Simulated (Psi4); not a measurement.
**C3H4 (cyclopropene): TPSS/aug-cc-pVDZ**

What is the vertical electron affinity of C3H4 (cyclopropene) at TPSS/aug-cc-pVDZ? 

Program for the calculation: Psi4 1.11.

**Measured values to compare with.**

NIST CCCBDB quotes, for the gas: dipole moment 0.45 D.

The results are compared with them further down.

### Step 1. The molecule

C3H4 has 7 atoms, charge 0, and is taken as a singlet. As SMILES, `C1=CC1`. The coordinates come from a PBE0-D4/def2-TZVP relaxation.

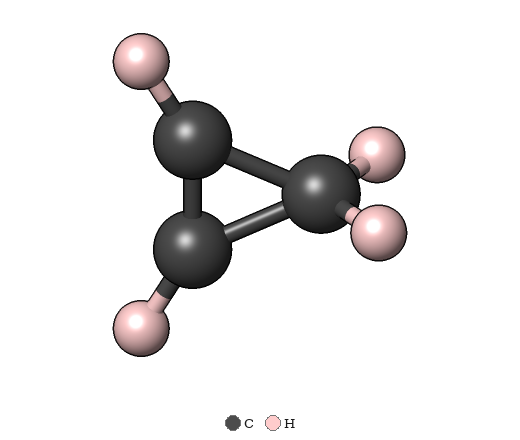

The structure, seen from a chosen angle (carbon dark grey, hydrogen pink).

### Step 2. Energy and forces at TPSS/aug-cc-pVDZ

job.inp

```
memory 2200 MB

molecule {
  0 1
  C     -0.752090    -0.248530    -0.376670
  C      0.214970     0.558440    -0.641260
  C      0.341100    -0.196810     0.646440
  H     -1.695090    -0.691520    -0.647080
  H      0.670660     1.282600    -1.294370
  H      0.170440     0.318020     1.592540
  H      1.050010    -1.022200     0.720390
  symmetry c1
  no_reorient
  no_com
}

set basis aug-cc-pVDZ
set puream true
set e_convergence 1e-09
set d_convergence 1e-08
set scf_type pk
set dft_radial_points 99
set dft_spherical_points 590

e, wfn = gradient("tpss", return_wfn=True)
oeprop(wfn, "MAYER_INDICES", "WIBERG_LOWDIN_INDICES", "LOWDIN_CHARGES", title="TPSS")
```

On the command line:

```sh
$ psi4 -i job.inp -o job.out -n 1
```

job.out:

```text
[...]
  Running in c1 symmetry.
[...]
  Nuclear repulsion =   64.112493711741237
[...]
  Multiplicity = 1
[...]
  Nalpha       = 11
  Nbeta        = 11
[...]
    Number of basis functions: 105
[...]
   @RKS iter   1:  -116.22222669004950   -3.91470e-02   8.20406e-03 ADIIS/DIIS
[...]
   @RKS iter  11:  -116.65702176828867   -6.42331e-12   1.21502e-09 DIIS
[...]
    Orbital Energies [Eh]
    ---------------------
    Doubly Occupied:
       1A    -10.012401     2A    -10.011411     3A    -10.009408
       4A     -0.814270     5A     -0.552698     6A     -0.521582
       7A     -0.462035     8A     -0.397532     9A     -0.310659
      10A     -0.263515    11A     -0.224429
[...]
  @RKS Final Energy:  -116.65702176828867
   => Energetics <=
    Nuclear Repulsion Energy =             64.1124937117412372
    One-Electron Energy =                -282.1721248734834830
    Two-Electron Energy =                 119.1730161601986850
    DFT Exchange-Correlation Energy =     -17.7704067667451255
    Empirical Dispersion Energy =           0.0000000000000000
    VV10 Nonlocal Energy =                  0.0000000000000000
    Total Energy =                       -116.6570217682886721
[...]
 Multipole Moments:
 ------------------------------------------------------------------------------------
     Multipole            Electronic (a.u.)      Nuclear  (a.u.)        Total (a.u.)
 ------------------------------------------------------------------------------------
 L = 1.  Multiply by 2.5417464519 to convert [e a0] to [Debye]
 Dipole X            :          1.7668751           -1.8521206           -0.0852455
 Dipole Y            :         -1.0194534            1.0686401            0.0491867
 Dipole Z            :          3.3485415           -3.5100907           -0.1615492
 Magnitude           :                                                    0.1891673
[...]
  -Total Gradient:
     Atom            X                  Y                   Z
    ------   -----------------  -----------------  -----------------
       1        0.020124449380     0.013263463486    -0.000091772529
       2       -0.015129061085    -0.016146965997     0.009559647091
       3       -0.004715201799     0.002722132712    -0.008931634132
       4        0.006227536888     0.002909537197     0.001808930262
       5       -0.002987946914    -0.004778206319     0.004329996301
       6        0.000835460407    -0.002932681101    -0.005909894650
       7       -0.004355384772     0.004962805242    -0.000765552572
[...]
```

Wall time 77 s (1 thread of Intel Xeon Platinum 8259CL at 2.50GHz (Skylake/Cascade Lake), shared host); peak memory 1.1 GiB.

### Step 3. The doublet anion, same level

job.inp

```
memory 2.2 GB

molecule {
  -1 2
  C
  C 1 1.287017
  C 2 1.49816 1 64.56227
  H 1 1.076388 2 149.84639 3 179.99948
  H 2 1.076389 1 149.8456 4 -0.0005
  H 3 1.090541 2 119.63783 5 74.29434
  H 3 1.090546 6 113.59079 2 150.38344
  symmetry c1
}

set reference uks
set puream true
set e_convergence 1e-09
set d_convergence 1e-08
set scf_type pk
set dft_radial_points 99
set dft_spherical_points 590
set maxiter 100

e = gradient("tpss/aug-cc-pVDZ")
```

On the command line:

```sh
$ psi4 -i job.inp -o job.out -n 1
```

job.out, cut to the lines that bear on the results:

```text
[...]
  Running in c1 symmetry.
[...]
  Nuclear repulsion =   64.112494693550445
[...]
  Multiplicity = 2
[...]
  Nalpha       = 12
  Nbeta        = 11
[...]
    Number of basis functions: 105
[...]
   @UKS iter   1:  -115.76512269698446    4.17957e-01   1.08409e-02 ADIIS/DIIS
[...]
   @UKS iter  17:  -116.63083671882507   -1.35287e-11   5.77223e-09 DIIS
[...]
   @S^2 Observed:                7.502761457E-01
[...]
  @UKS Final Energy:  -116.63083671882507
   => Energetics <=
    Nuclear Repulsion Energy =             64.1124946935504454
    One-Electron Energy =                -284.8543258935951599
    Two-Electron Energy =                 121.9517422943272038
    DFT Exchange-Correlation Energy =     -17.8407478131075479
    Empirical Dispersion Energy =           0.0000000000000000
    VV10 Nonlocal Energy =                  0.0000000000000000
    Total Energy =                       -116.6308367188250656
  UHF NO Occupations:
  HONO-2 :   10  A 1.9999493
  HONO-1 :   11  A 1.9999482
[...]
 Multipole Moments:
 ------------------------------------------------------------------------------------
     Multipole            Electronic (a.u.)      Nuclear  (a.u.)        Total (a.u.)
 ------------------------------------------------------------------------------------
 L = 1.  Multiply by 2.5417464519 to convert [e a0] to [Debye]
 Dipole X            :          0.0000103            0.0000029            0.0000132
 Dipole Y            :         -1.5395167           -0.8556909           -2.3952076
 Dipole Z            :          0.0000104            0.0000048            0.0000152
 Magnitude           :                                                    2.3952076
[...]
  -Total Gradient:
     Atom            X                  Y                   Z
    ------   -----------------  -----------------  -----------------
       1        0.000004254988    -0.005131055003     0.022977806999
       2       -0.000003721238    -0.005134032884    -0.022978455273
       3       -0.000003269188     0.008129353682     0.000000010542
       4        0.000000663622    -0.003750257617     0.006611400997
       5       -0.000000756279    -0.003749587094    -0.006611146572
       6        0.006489917640     0.004815842797     0.000003775250
       7       -0.006487089417     0.004814495638    -0.000003392085
[...]
```

Run time: 3 min. Hardware: 1 thread of Intel Xeon Platinum 8259CL at 2.50GHz (Skylake/Cascade Lake), shared host; peak memory 1.1 GiB.

### Step 4. Results

At TPSS/aug-cc-pVDZ:

| quantity | value |
| --- | --- |
| singlet C3H4: total energy | -116.65702 Eh |
| singlet C3H4: dipole moment | 0.48 D |
| singlet C3H4: HOMO energy | -6.11 eV |
| singlet C3H4: LUMO energy | -0.80 eV |
| singlet C3H4: HOMO–LUMO gap | 5.30 eV |
| singlet C3H4: largest force on an atom | 1.239 eV/Å |
| doublet anion: total energy | -116.63084 Eh |
| doublet anion: HOMO energy (highest over α and β) | 1.78 eV |
| doublet anion: LUMO energy (lowest over α and β) | 1.93 eV |
| doublet anion: ⟨S²⟩ | 0.750 |
| doublet anion: largest force on an atom | 1.211 eV/Å |
| vertical electron affinity (to the doublet anion) | -0.713 eV |

What this shows: The anion lies 0.71 eV (68.7 kJ/mol) above the neutral: the electron isn't bound at this level, and such a value depends on the basis. The largest force (singlet C3H4) is 1.24 eV/Å: the shape isn't a stationary point for this species at this level. With no_com the log's rotational constants are taken about the origin, not the centre of mass, so they aren't the molecule's. At TPSS/aug-cc-pVDZ: The measured dipole moment is 0.45 D (NIST CCCBDB); the computed value is 0.03 D (7 %) too high. The HOMO (doublet anion) lies at positive energy, 1.78 eV, from the functional's self-interaction, a short basis or an electron that isn't bound; only total energies against the neutral tell.
